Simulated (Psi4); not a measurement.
**PBE/aug-cc-pVTZ run of HOF (hypofluorous acid)**

Aim: the energy change on altering one bond length of HOF (hypofluorous acid) at PBE/aug-cc-pVTZ, from 2 runs. 

Program for the calculation: Psi4 1.11.

2 further runs of the same task are left out: 2 set aside as unsound or not needed.

**Experimental background.**

From NIST CCCBDB; in doubt, as an older value, an estimate or one at odds with other calculations, for the gas: dipole moment 2.23 D.

The runs below are set against these values where they give the same quantity.

### Step 1. The molecule

HOF: 3 atoms, total charge 0, spin state singlet. As SMILES, `OF`. The shape is that of a PBE0-D4/def2-TZVP optimisation.

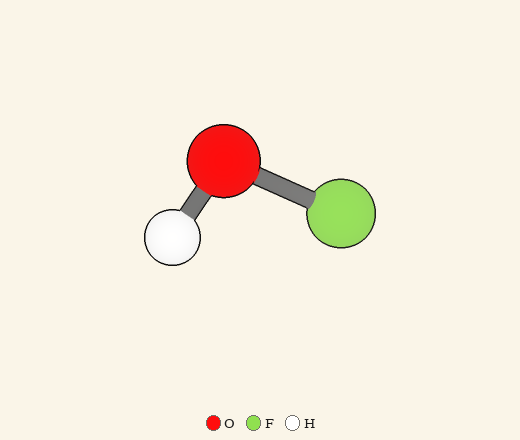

Viewed from a chosen angle; oxygen red, fluorine green, hydrogen white.

### Step 2. Energy and forces at PBE/aug-cc-pVTZ

The input, fho.py:

```python
import psi4

psi4.set_memory('2200 MB')
psi4.set_num_threads(1)
psi4.core.set_output_file('output.dat', False)

mol = psi4.geometry("""
0 1
O      0.430590    -0.210340     0.216330
F     -0.221910     1.014620    -0.010980
H     -0.208690    -0.804280    -0.205350
units angstrom
symmetry c1
""")

options = {'reference': 'rks', 'puream': True, 'e_convergence': 1e-09, 'd_convergence': 1e-08, 'scf_type': 'pk', 'dft_radial_points': 99, 'dft_spherical_points': 590}
psi4.set_options(options)

result, w = psi4.gradient('pbe/aug-cc-pVTZ', return_wfn=True)
psi4.oeprop(w, 'LOWDIN_CHARGES', 'DIPOLE', 'QUADRUPOLE', title='PBE')
print('gradient / Eh bohr^-1')
print(result.np.round(6))
print(f'energy = {w.energy():.10f} Eh')
```

Command:

```
$ python fho.py
```

output.dat:

```text
[...]
  Running in c1 symmetry.
[...]
  Nuclear repulsion =   34.062701107921029
[...]
  Multiplicity = 1
[...]
  Nalpha       = 9
  Nbeta        = 9
[...]
    Number of basis functions: 115
[...]
   @RKS iter   1:  -175.36092702042367   -2.19683e-01   4.40940e-03 DIIS/ADIIS
[...]
   @RKS iter  10:  -175.44681390704267   -6.36646e-12   5.97407e-09 DIIS
[...]
    Orbital Energies [Eh]
    ---------------------
    Doubly Occupied:
       1A    -24.309976     2A    -18.863297     3A     -1.167772
       4A     -0.894792     5A     -0.533682     6A     -0.455063
       7A     -0.417859     8A     -0.331323     9A     -0.264480
[...]
  @RKS Final Energy:  -175.44681390704267
   => Energetics <=
    Nuclear Repulsion Energy =             34.0627011079210291
    One-Electron Energy =                -310.8960648351477403
    Two-Electron Energy =                 120.5142762079255334
    DFT Exchange-Correlation Energy =     -19.1277263877415287
    Empirical Dispersion Energy =           0.0000000000000000
    VV10 Nonlocal Energy =                  0.0000000000000000
    Total Energy =                       -175.4468139070426673
[...]
  -Total Gradient:
     Atom            X                  Y                   Z
    ------   -----------------  -----------------  -----------------
       1       -0.019655275688     0.014802912730     0.000000000000
       2        0.011617847636    -0.021744893345    -0.000000000000
       3        0.008038273479     0.006942353691    -0.000000000000
[...]
 Multipole Moments:
 ------------------------------------------------------------------------------------
     Multipole            Electronic (a.u.)      Nuclear  (a.u.)        Total (a.u.)
 ------------------------------------------------------------------------------------
 L = 1.  Multiply by 2.5417464519 to convert [e a0] to [Debye]
 Dipole X            :         -0.3322563           -0.0741923           -0.4064486
 Dipole Y            :          1.1318617           -1.7197104           -0.5878487
 Dipole Z            :         -0.0000000            0.0000000           -0.0000000
 Magnitude           :                                                    0.7146793
 L = 2.  Multiply by 1.3450342976 to convert [e a0^2] to [Debye ang]
 Quadrupole XX       :        -15.6499758            7.5565772           -8.0933986
 Quadrupole XY       :         11.9706514          -10.9651301            1.0055213
[...]
```

Standard output:

```text
gradient / Eh bohr^-1
[[-0.019655  0.014803  0.      ]
 [ 0.011618 -0.021745 -0.      ]
 [ 0.008038  0.006942 -0.      ]]
energy = -175.4468139070 Eh
```

It took 19 s on 1 thread of Intel Xeon Platinum 8488C (Sapphire Rapids), shared host; peak memory 0.75 GiB.

### Step 3. The distorted shape: a single-point energy at PBE/aug-cc-pVTZ

The input, input.json:

```json
{
  "schema_name": "qcschema_input",
  "schema_version": 1,
  "molecule": {
    "schema_name": "qcschema_molecule",
    "schema_version": 2,
    "symbols": ["O", "F", "H"],
    "geometry": [0.99487466, -0.22915764, 0.52831262, -0.23817163, 2.08568128, 0.09875898, -0.39436694, -1.51986893, -0.38805526],
    "molecular_charge": 0,
    "molecular_multiplicity": 1,
    "fix_symmetry": "c1",
    "fix_com": true,
    "fix_orientation": true
  },
  "driver": "energy",
  "model": {
    "method": "pbe",
    "basis": "aug-cc-pVTZ"
  },
  "keywords": {
    "puream": true,
    "e_convergence": 1e-09,
    "d_convergence": 1e-08,
    "scf_type": "pk",
    "dft_radial_points": 99,
    "dft_spherical_points": 590,
    "scf_properties": ["QUADRUPOLE", "MULLIKEN_CHARGES", "WIBERG_LOWDIN_INDICES"]
  }
}
```

Command:

```
$ psi4 --qcschema input.json -n 1 --memory 2200MB
```

stdout:

```text
[...]
  Running in c1 symmetry.
[...]
  Nuclear repulsion =   33.360956476562173
[...]
  Multiplicity = 1
[...]
  Nalpha       = 9
  Nbeta        = 9
[...]
    Number of basis functions: 115
[...]
   @RKS iter   1:  -175.36139097555025   -2.64267e-01   4.02986e-03 ADIIS/DIIS
[...]
   @RKS iter  10:  -175.43593383933552   -1.98952e-12   4.23438e-09 DIIS
[...]
    Orbital Energies [Eh]
    ---------------------
    Doubly Occupied:
       1A    -24.306342     2A    -18.871507     3A     -1.160287
       4A     -0.867568     5A     -0.517253     6A     -0.450578
       7A     -0.413810     8A     -0.325267     9A     -0.259094
[...]
  @RKS Final Energy:  -175.43593383933552
   => Energetics <=
    Nuclear Repulsion Energy =             33.3609564765621727
    One-Electron Energy =                -309.6435287997121577
    Two-Electron Energy =                 119.9166171338719096
    DFT Exchange-Correlation Energy =     -19.0699786500574575
    Empirical Dispersion Energy =           0.0000000000000000
    VV10 Nonlocal Energy =                  0.0000000000000000
    Total Energy =                       -175.4359338393355188
[...]
 Multipole Moments:
 ------------------------------------------------------------------------------------
     Multipole            Electronic (a.u.)      Nuclear  (a.u.)        Total (a.u.)
 ------------------------------------------------------------------------------------
 L = 1.  Multiply by 2.5417464519 to convert [e a0] to [Debye]
 Dipole X            :         -5.7705524            5.4210857           -0.3494668
 Dipole Y            :        -16.0318746           15.4180015           -0.6138731
 Dipole Z            :         -4.9898642            4.7272765           -0.2625877
 Magnitude           :                                                    0.7536044
 L = 2.  Multiply by 1.3450342976 to convert [e a0^2] to [Debye ang]
 Quadrupole XX       :        -17.0316070            8.5842615           -8.4473455
 Quadrupole XY       :          6.0819661           -5.6952300            0.3867362
[...]
  Mulliken Charges: (a.u.)
   Center  Symbol    Alpha    Beta     Spin     Total
       1     O     4.08377  4.08377  0.00000 -0.16753
       2     F     4.57775  4.57775  0.00000 -0.15550
       3     H     0.33849  0.33849  0.00000  0.32303
   Total alpha =  9.00000, Total beta =  9.00000, Total charge =  0.00000
  Wiberg Bond Indices using Orthogonal Lowdin Orbitals:
[...]
```

The result, in JSON:

```text
{
 "driver": "energy",
 "model": {
  "method": "pbe",
  "basis": "aug-cc-pVTZ"
 },
 "success": true,
 "return_result": -175.43593383933552,
 "properties": {
  "calcinfo_nbasis": 115,
  "calcinfo_nmo": 115,
  "calcinfo_nalpha": 9,
  "calcinfo_nbeta": 9,
  "calcinfo_natom": 3,
  "nuclear_repulsion_energy": 33.36095647656217,
  "return_energy": -175.43593383933552,
  "scf_one_electron_energy": -309.64352879971216,
  "scf_two_electron_energy": 119.91661713387191,
  "scf_xc_energy": -19.069978650057458,
  "scf_dipole_moment": [-0.34946677936675297, -0.6138731260266947, -0.26258766306681025],
  "scf_total_energy": -175.43593383933552,
  "scf_iterations": 10
 }
}
```

It took 11 s on 1 thread of Intel Xeon Platinum 8488C (Sapphire Rapids), shared host; peak memory 0.74 GiB.

### Step 4. Summary of results

At PBE/aug-cc-pVTZ:

| quantity | value |
| --- | --- |
| first shape: total energy | -175.44681 Eh |
| first shape: dipole moment | 1.82 D |
| first shape: HOMO energy | -7.20 eV |
| first shape: LUMO energy | -2.86 eV |
| first shape: HOMO–LUMO gap | 4.34 eV |
| first shape: largest force on an atom | 1.268 eV/Å |
| distorted shape: total energy | -175.43593 Eh |
| distorted shape: dipole moment | 1.92 D |
| distorted shape: HOMO energy | -7.05 eV |
| distorted shape: LUMO energy | -2.77 eV |
| distorted shape: HOMO–LUMO gap | 4.28 eV |
| energy change with the O1–H3 bond stretched from 0.969 to 1.115 Å | 0.296 eV |

**Reading.** With the O1–H3 bond stretched from 0.969 to 1.115 Å the energy rises by 0.30 eV (6.8 kcal/mol). The first shape isn't relaxed at this level, so the change isn't measured from a minimum. The largest force (first shape) is 1.27 eV/Å: the shape isn't a stationary point for this species at this level. Experiment gives 2.23 D for the dipole moment (NIST CCCBDB; in doubt, as an older value, an estimate or one at odds with other calculations), so the computed value is 0.41 D (19 %) too low. Mulliken charges (distorted shape) run from -0.17 on O1 to +0.32 on H3; in a basis this large or diffuse they mean little.
